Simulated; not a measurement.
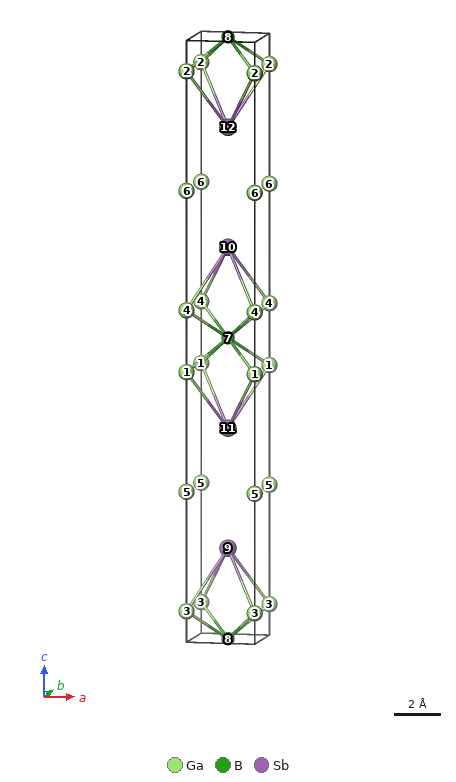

*The structure as given in the input (ball-and-stick view of the cell of the calculation, seen slightly off an axis; atoms are numbered from 1 in the order of the input).*

Run report: Ga3Sb2B, single-point calculation

Ga3Sb2B (12 atoms in the cell), computed with DFT PBE, scalar-relativistic, plane waves, PAW, no spin polarisation.

The structure was made by a generator, so it may or may not be a known phase. Figures and captions count atoms from 1; the log counts them from 0 in places.

**Input**
```yaml
crystal:
  lattice:
    - [3.0371272734, 0.0, 0.0]
    - [0.0, 3.0371272734, 0.0]
    - [0.0, 0.0, 26.4404970858]
  atoms:
    - { symbol: Ga, position: [1.0, 0.0, 0.4486478995] }
    - { symbol: Ga, position: [1.0, 0.0, 0.9486478995] }
    - { symbol: Ga, position: [0.0, 0.0, 0.0513521005] }
    - { symbol: Ga, position: [0.0, 0.0, 0.5513521005] }
    - { symbol: Ga, position: [0.0, 0.0, 0.25] }
    - { symbol: Ga, position: [0.0, 0.0, 0.75] }
    - { symbol: B, position: [0.5, 0.5, 0.5] }
    - { symbol: B, position: [0.5, 0.5, 0.0] }
    - { symbol: Sb, position: [0.5, 0.5, 0.1503452755] }
    - { symbol: Sb, position: [0.5, 0.5, 0.6503452755] }
    - { symbol: Sb, position: [0.5, 0.5, 0.3496547245] }
    - { symbol: Sb, position: [0.5, 0.5, 0.8496547245] }
basis:
  ecutwfc: 420
kpoints:
  mp_grid: { grid: [8, 8, 1] }
hamiltonian:
  xc: pbe
scf:
  occupations: { method: gaussian, width: 0.2 }
  lower_state_search: "off"
output:
  forces: true
  stress: true
  eigenvalues: true
```

Launch command:
```bash
dft run input.yaml --threads 1 --pin off --max-ram 2560MiB --backend cpu --events-out ev --progress --plain --runs-dir out
```

**Output**
```
Engine: dft, x86_64-unknown-linux-gnu
Pseudopotentials: kind: paw
Pseudopotential: Ga, paw, valence charge 13, recommended cutoff 420 eV (normal), Ga.paw
Pseudopotential: B, paw, valence charge 3, recommended cutoff 420 eV (normal), B.paw
Pseudopotential: Sb, paw, valence charge 15, recommended cutoff 420 eV (normal), Sb.paw
Functional definition: PBE
  parameter kappa = 0.804
  parameter beta = 0.06672455060314922
  exchange = pbe_x(kappa = kappa, mu = beta*pi^2/3)
  correlation = pbe_c(beta = beta)
Crystal: 12 atoms, lattice volume = 243.891 Å³
Basis set: ecut = 420 eV, 4697 PW (Γ), exchange–correlation on 48×48×360 points (8 copies of the dense FFT grid, shifted against one another)
Bands: 87, of which v1, the nominal top of the filled ones, is band 72 counted from 1 (71 counted from 0)
Symmetry: 32 space group operations
Space group: P4/mmm (ITA 123), of the structure as read, at distance tolerance 6.2e-5 Å
k-points: 15 of 64
Non-local potential: Ga, projectors of the file, l = 0: 2, l = 1: 2, l = 2: 3, l = 3: 1
Non-local potential: B, projectors of the file, l = 0: 2, l = 1: 2, l = 2: 1
Non-local potential: Sb, projectors of the file, l = 0: 2, l = 1: 2, l = 2: 2, l = 3: 2
PAW form: soft (Blöchl's): semilocal exchange-correlation on the pseudo side does not see the compensation charge
PAW one-centre angular grid: Ga, 590 points (default); XC on 64 Gauss nodes
PAW one-centre angular grid: B, 110 points (default); XC on 64 Gauss nodes
PAW one-centre angular grid: Sb, 590 points (default); XC on 64 Gauss nodes
Initial density: superposition of atomic densities (neutral atoms: chi_scale 0, normalization atom), corrected by the library's trained network
Initial wavefunctions: pseudopotential atomic-orbital guess
Functional: x = pbe(κ = 0.804, μ = 0.2195149727645171), c = pbe(β = 0.06672455060314922)
SCF iter   1: F=—  HF=-48941.943054 eV  |F-HF|=—  |Δ(HF+E_count)|=         —  Δρ=1.68e-3  dr2=7.03e-2  ethr=1.77e-3  ⟨swp⟩=6.6  Hψ=4887  notcnv=0
preconditioner: auto → Kerker (q_TF=auto, 2.499 Å⁻¹)  [metal: Δε(μ)=0.039 eV  Ē_g=13.297 eV  σ=0.200 eV  W_gap=0.11  n_scr=64 (ndim 8)  ℏωp=24.2 eV  f_vac=0.000  D(μ)=5.76/eV (n_scr^D=16)]
SCF iter   2: F=—  HF=-48941.936129 eV  |F-HF|=—  |Δ(HF+E_count)|=   6.92e-3  Δρ=1.18e-3  dr2=2.48e-2  ethr=4.88e-5  ⟨swp⟩=1.1  Hψ=1520  notcnv=0
SCF iter   3: F=—  HF=-48941.935670 eV  |F-HF|=—  |Δ(HF+E_count)|=   4.59e-4  Δρ=6.47e-4  dr2=5.27e-3  ethr=1.73e-5  ⟨swp⟩=2.0  Hψ=1719  notcnv=0
SCF iter   4: F=—  HF=-48941.934833 eV  |F-HF|=—  |Δ(HF+E_count)|=   8.37e-4  Δρ=2.98e-4  dr2=3.72e-4  ethr=3.66e-6  ⟨swp⟩=2.0  Hψ=1790  notcnv=0
SCF iter   5: F=—  HF=-48941.934753 eV  |F-HF|=—  |Δ(HF+E_count)|=   7.98e-5  Δρ=1.01e-4  dr2=6.72e-5  ethr=2.59e-7  ⟨swp⟩=2.0  Hψ=2002  notcnv=0
SCF iter   6: F=—  HF=-48941.934743 eV  |F-HF|=—  |Δ(HF+E_count)|=   1.02e-5  Δρ=3.20e-5  dr2=4.15e-6  ethr=4.67e-8  ⟨swp⟩=2.0  Hψ=1340  notcnv=0
SCF iter   7: F=—  HF=-48941.934743 eV  |F-HF|=—  |Δ(HF+E_count)|=   2.16e-7  Δρ=1.06e-5  dr2=6.97e-7  ethr=2.88e-9  ⟨swp⟩=2.0  Hψ=1916  notcnv=0
SCF iter   8: F=—  HF=-48941.934743 eV  |F-HF|=—  |Δ(HF+E_count)|=   1.31e-7  Δρ=6.01e-6  dr2=1.08e-7  ethr=4.84e-10  ⟨swp⟩=2.0  Hψ=2002  notcnv=0
SCF iter   9: F=-48941.934743 eV  HF=-48941.934743 eV  |F-HF|=6.40e-9  |Δ(HF+E_count)|=   5.46e-8  Δρ=1.81e-6  dr2=1.47e-8  ethr=6.94e-11  ⟨swp⟩=9.4  Hψ=5366  notcnv=0
SCF 1 converged in 9 iterations: F = -48941.934743 eV  dr2 = 1.47e-8
  greatest PAW one-centre occupation: 0.996 electrons in one spin orbital (limit 2), on the Sb atom at site 11 (counted from 0), in its partial waves of l = 2
```

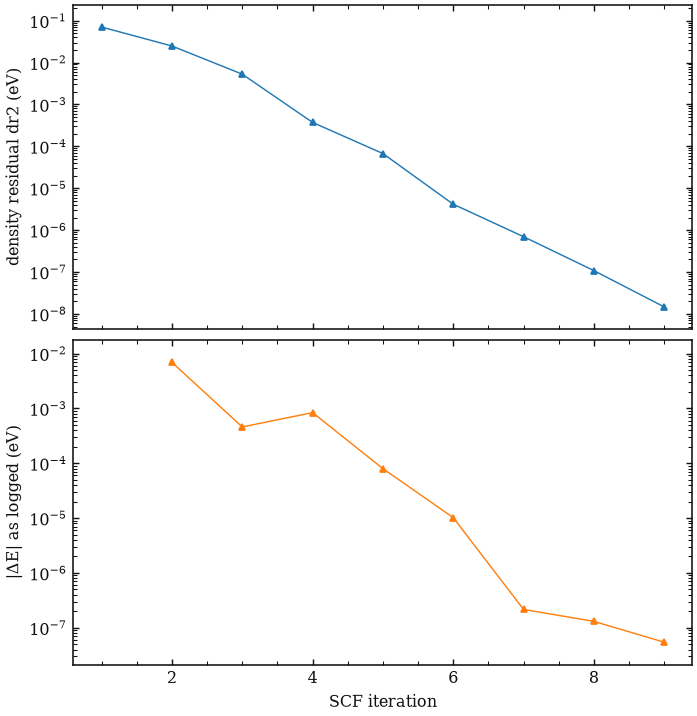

*Convergence of the self-consistent field: density residual dr2 and size of the energy change against the SCF iteration.*

The residual falls at every step.

```
SCF converged after 9 iterations
Free energy (F): -48941.934743 eV
Harris-Foulkes:  -48941.934743 eV  (|F-HF|=6.40e-9)
Internal energy: -48941.815167 eV  (E = F + TS)
E sigma→0 (E₀):  -48941.874955 eV
Entropy (-TS):   -0.119576 eV (-9.965 meV/atom)
Fermi energy:    10.086776 eV
--- Per-component energies (eV) ---
  E_band       = -813.429944
  E_kinetic    = 1592.455469
  E_local      = -17022.500836  (includes V_loc(G=0)·N_el)
  E_nonlocal   = 4010.299918
  E_hartree    = 7912.338173
  E_xc         = -1029.028493
  E_vxc        = -802.987778  (∫ρ·V_xc dr)
  E_paw        = -30370.721272  (= ΣΔE_a)
  E_vpaw       = -4415.373830  (= ΣTr[D̂ρ^β])
  E_aug_tail   = -0.000729  (compensation charges beyond the density's cutoff)
  E_ewald      = -14034.657396
  E_smearing   = -0.119576  (= −TS)
  E_closure    = -0.000000  (closes the sum)
  Σ components = -48941.934743   (vs F -48941.934743, Δ=0.00e0)
--- Forces (eV/Å), atoms counted from 1 ---
  atom   1  Ga    -0.00000000     0.00000000    -0.07414250
  atom   2  Ga    -0.00000000     0.00000000    -0.07414250
  atom   3  Ga     0.00000000    -0.00000000     0.07414250
  atom   4  Ga     0.00000000    -0.00000000     0.07414250
  atom   5  Ga     0.00000000     0.00000000     0.00000000
  atom   6  Ga     0.00000000     0.00000000     0.00000000
  atom   7  B     -0.00000000    -0.00000000     0.00000000
  atom   8  B     -0.00000000    -0.00000000     0.00000000
  atom   9  Sb    -0.00000000     0.00000000     0.01350262
  atom  10  Sb    -0.00000000    -0.00000000     0.01350262
  atom  11  Sb     0.00000000    -0.00000000    -0.01350262
  atom  12  Sb     0.00000000    -0.00000000    -0.01350262
  max |Σ_I F_I| component: 1.39e-17 eV/Å
--- Stress (GPa, compression-positive) ---
       -0.600177       0.000000       0.000000
        0.000000      -0.600177       0.000000
        0.000000       0.000000       0.895553
  P = ⅓ Tr σ = -0.1016 GPa (-1.016 kbar)
--- Band table (eV; the first three rows and the last of 15) ---
  k-point 0: bands = ["-19.2503", "-19.2503", "-19.2503", "-19.2503", "-19.1140", "-19.1140", "-19.1138", "-19.1138", "-19.0312", "-19.0312", "-19.0312", "-19.0312", "-19.0310", "-19.0310", "-19.0310", "-19.0310", "-19.0310", "-19.0310", "-19.0310", "-19.0310", "-4.8497", "-4.8496", "-4.8060", "-4.8060", "-4.7868", "-4.7868", "-4.7823", "-4.7823", "-4.7228", "-4.7226", "-4.6827", "-4.6827", "-4.6827", "-4.6827", "-4.6625", "-4.6624", "-4.6143", "-4.6143", "-4.6143", "-4.6143", "-4.5855", "-4.5855", "-4.5855", "-4.5855", "-4.5792", "-4.5792", "-4.5686", "-4.5686", "-4.5650", "-4.5650", "-2.2520", "-2.1252", "-2.1248", "-1.9405", "-1.1878", "-1.0886", "1.6240", "2.2407", "2.3585", "3.3605", "4.9200", "6.4603", "6.5760", "8.7549", "9.4226", "11.5004", "11.5004", "11.5009", "11.5009", "11.6928", "12.0732", "13.9648", "13.9761", "13.9761", "14.0669", "14.0669", "14.2145", "14.2145", "14.3286", "14.3286", "14.4536", "15.0301", "15.9350", "16.0041", "17.3506", "17.3506", "17.4628"]
  k-point 1: bands = ["-19.2303", "-19.2303", "-19.2303", "-19.2303", "-19.1042", "-19.1042", "-19.1040", "-19.1040", "-19.0405", "-19.0405", "-19.0405", "-19.0405", "-19.0394", "-19.0394", "-19.0394", "-19.0394", "-19.0303", "-19.0303", "-19.0303", "-19.0303", "-4.8431", "-4.8430", "-4.7863", "-4.7863", "-4.7701", "-4.7701", "-4.7649", "-4.7649", "-4.7107", "-4.7106", "-4.7059", "-4.7057", "-4.6805", "-4.6805", "-4.6477", "-4.6475", "-4.6289", "-4.6288", "-4.6132", "-4.6132", "-4.5974", "-4.5974", "-4.5904", "-4.5904", "-4.5845", "-4.5845", "-4.5782", "-4.5782", "-4.5740", "-4.5740", "-2.0004", "-1.8728", "-1.8713", "-1.6857", "-0.9376", "-0.8382", "1.8785", "2.4892", "2.6052", "3.5844", "5.1901", "6.6702", "6.8323", "8.9478", "9.3059", "9.7358", "10.0995", "11.4076", "11.5802", "11.7035", "11.7039", "11.7122", "11.9422", "12.0142", "12.6637", "13.3326", "14.2377", "14.3215", "14.4708", "14.5761", "14.5951", "15.0039", "15.2616", "15.5895", "15.8797", "16.0652", "16.4317"]
  k-point 2: bands = ["-19.1939", "-19.1939", "-19.1939", "-19.1939", "-19.0685", "-19.0685", "-19.0683", "-19.0683", "-19.0632", "-19.0632", "-19.0632", "-19.0632", "-19.0591", "-19.0591", "-19.0591", "-19.0591", "-19.0284", "-19.0284", "-19.0284", "-19.0284", "-4.8329", "-4.8329", "-4.7637", "-4.7636", "-4.7473", "-4.7473", "-4.7348", "-4.7348", "-4.7300", "-4.7300", "-4.6751", "-4.6751", "-4.6644", "-4.6642", "-4.6629", "-4.6626", "-4.6274", "-4.6273", "-4.6171", "-4.6171", "-4.6105", "-4.6105", "-4.6012", "-4.6012", "-4.5987", "-4.5987", "-4.5956", "-4.5955", "-4.5821", "-4.5821", "-1.2516", "-1.1238", "-1.1209", "-0.9354", "-0.1955", "-0.0991", "2.6433", "3.2192", "3.3433", "4.2228", "5.9745", "6.7787", "7.0171", "7.4364", "7.5378", "8.2312", "8.4726", "8.5734", "8.8109", "9.6819", "10.6261", "10.9075", "11.2496", "11.3474", "12.2692", "12.2695", "12.9578", "13.3659", "13.3897", "13.9126", "14.9803", "15.0415", "15.1902", "15.2657", "15.8163", "16.0407", "16.1223"]
  k-point 14: bands = ["-19.1567", "-19.1567", "-19.1566", "-19.1566", "-19.0876", "-19.0876", "-19.0876", "-19.0876", "-19.0876", "-19.0876", "-19.0876", "-19.0876", "-19.0031", "-19.0031", "-19.0030", "-19.0030", "-18.9482", "-18.9482", "-18.9482", "-18.9482", "-4.7997", "-4.7997", "-4.7891", "-4.7891", "-4.7891", "-4.7891", "-4.7572", "-4.7572", "-4.7528", "-4.7528", "-4.7240", "-4.7240", "-4.6857", "-4.6857", "-4.6857", "-4.6857", "-4.6471", "-4.6471", "-4.6470", "-4.6470", "-4.6085", "-4.6085", "-4.5147", "-4.5147", "-4.5016", "-4.5016", "-4.4984", "-4.4983", "-4.4948", "-4.4948", "4.1663", "4.1744", "4.2071", "4.2159", "6.0684", "6.0684", "6.1006", "6.1006", "6.1799", "6.1825", "6.4172", "6.4180", "6.6685", "6.6685", "6.9014", "6.9014", "6.9790", "6.9790", "7.2160", "7.2160", "8.0546", "8.0806", "8.9366", "9.0129", "10.1130", "10.2033", "10.2033", "10.2916", "10.6393", "10.6393", "10.8456", "10.9061", "10.9061", "11.0390", "11.4073", "11.4649", "11.4649"]
```

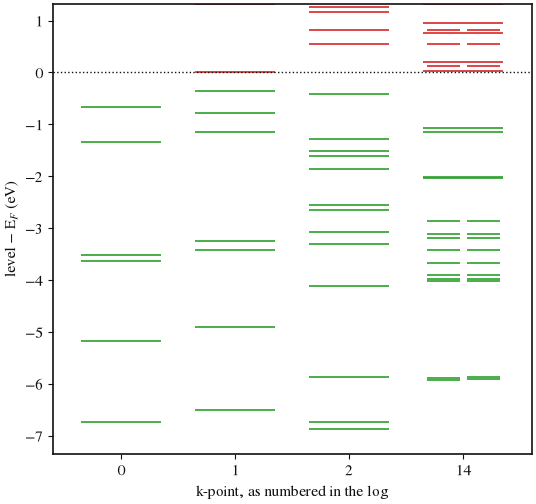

*Kohn–Sham levels near the Fermi level (dotted) at the few k-points that the log prints; levels within 0.02 eV of each other stand side by side.*

The system is metallic on the full mesh.

**Results in brief**

| quantity | value |
| --- | --- |
| outcome | converged |
| space group (tolerance 0.01 Å) | P4/mmm (123) |
| electrons treated | 144 |
| free energy | −48941.9347 eV |
| Fermi energy | 10.087 eV |
| gap on the k-point mesh | none (metallic) |
| pressure | −0.10 GPa |
| largest force (length of the vector) | 0.074 eV/Å |
| hardware | 1 thread of AMD EPYC (Zen 5), 32 GiB of memory available, shared host |
| wall time | 8.7 s |
| peak memory | 0.68 GiB |
